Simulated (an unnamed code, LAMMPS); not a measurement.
# Settings and their price: amorphous 68SiO2-28Y2O3-4Na2O (mol %) (89 atoms)

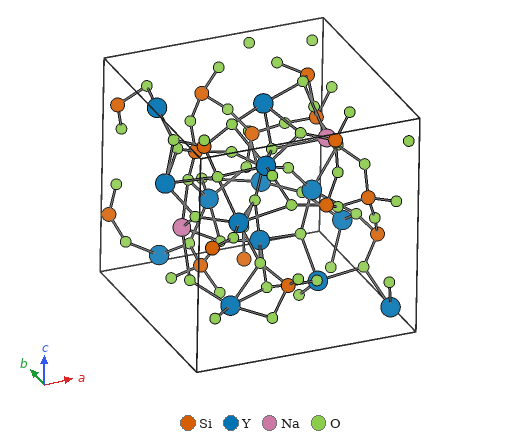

The cell (silicon orange, yttrium blue, sodium pink, oxygen green). Bonds to atoms that aren't drawn are left out. Some periodic images of atoms are drawn too.

Density of this cell: 3.44 g/cm³. The cell holds 89 atoms: 17 Si, 14 Y, 2 Na and 56 O. Its edges and angles: a = 10.870 Å, b = 10.870 Å, c = 10.870 Å, α = 90.0°, β = 90.0°, γ = 90.0°. 89 atoms (17 Si, 14 Er, 2 Na, 56 O) placed at random at 4.73 g/cm³, melted at 5000 K for 10 ps at fixed volume with the Morse and Coulomb pair potential with partial charges (Pedone, Malavasi, Menziani, Cormack and Segre, J. Phys. Chem. B 110, 11780 (2006)). Quenched from 5000 K to 300 K at 10 K/ps and fixed volume, held 10 ps at zero pressure, then minimised at fixed cell. Then Er was replaced by Y and the cell scaled by 1.01 (the potential has no terms for the new elements, so the cell is a start for a DFT relaxation).

Geometry: as in the input.

Reference run: Kohn-Sham DFT, PBE, PAW (set soft_2), plane waves (unnamed code), cutoff 420 eV, Γ point, fixed occupations.

```
r.m.s. force component                           : 0.7422 eV/Å
pressure                                         : -0.1706 GPa
gap (highest filled to lowest empty level) : 3.335 eV
SCF cycles                                       : 10
time                                             : 22 s on 4 threads of Arm Neoverse V2, shared host
```

**Question.** The same geometry is run again with each of these changes. How far do the results move, and how long does each run take?
- cutoff 200 eV
- support functions high
- functional LDA
- k-mesh 2×2×2
- accuracy high
- cutoff 300 eV

Differences are against the plane-wave reference (Kohn-Sham DFT, PBE, PAW (set soft_2), plane waves), whose r.m.s. force component is 0.742 eV/Å. Energies are set beside the reference only for runs with its functional, potentials and electron count. The program adds a Pulay correction for the finite basis to its stress, so pressure follows the cutoff otherwise than in a code without one. Times are for 4 threads of Arm Neoverse V2, shared host. The reference's time includes grids, which some other runs skip.

| run | Δ force, r.m.s. (meV/Å) | share of r.m.s. force (%) | Δ energy (meV/atom) | Δ pressure (GPa) | Δ gap (eV) | cycles | time | host memory (GiB) |
| --- | --- | --- | --- | --- | --- | --- | --- | --- |
| reference | - | - | - | - | - | 10 | 22 s | 1.7 |
| cutoff 200 eV | 346 | 46.6 | 4223 | -0.0242 | -0.200 | 11 | 10 s | 0.78 |
| support functions high | 0.424 | 0.0571 | -4.65 | -0.0048 | 4.0e-4 | 21 | 17 min | 12 |
| functional LDA | 137 | 18.5 | - | -7.17 | -0.147 | 11 | 19 s | 1.6 |
| k-mesh 2×2×2 | 5.32 | 0.717 | -0.684 | -0.0021 | -8.0e-4 | 10 | 3.2 min | 9.3 |
| accuracy high | 0.008 | 0.0011 | 0 | 0 | 0 | 12 | 24 s | 1.9 |
| cutoff 300 eV | 14.6 | 1.97 | 279 | 0.039 | -0.0162 | 10 | 13 s | 1.1 |

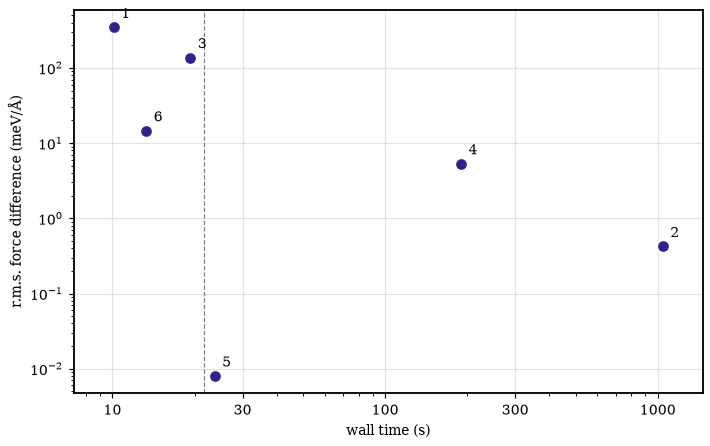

Force difference from the reference against wall time; the dashed line marks the reference's time. Points: 1 cutoff 200 eV; 2 support functions high; 3 functional LDA; 4 k-mesh 2×2×2; 5 accuracy high; 6 cutoff 300 eV.

The change to functional LDA moves the forces by 137 meV/Å r.m.s. (18 %). Among numerical settings the force difference runs from 0.008 meV/Å (accuracy high) to 346 meV/Å (cutoff 200 eV). At 89 atoms the run with support functions high takes roughly 48 times the time of plane waves (whose run also made extra analyses, so the like-for-like ratio is larger), in 21 SCF cycles against 10. In energy the support functions at preset levels lie below plane waves at 420 eV. Their grid holds more waves than that cutoff, so part of the difference is likely the reference's own basis error. 

[Logs are printed without paths, hosts, clocks, repeated set-up lines and the standing remarks that a program may print on its own settings, such as how far it seeks lower states.]

[Hosts, paths, dates, database ids (printed as entryN), source tags and the programs' standing remarks are cut or masked in the printed files.]
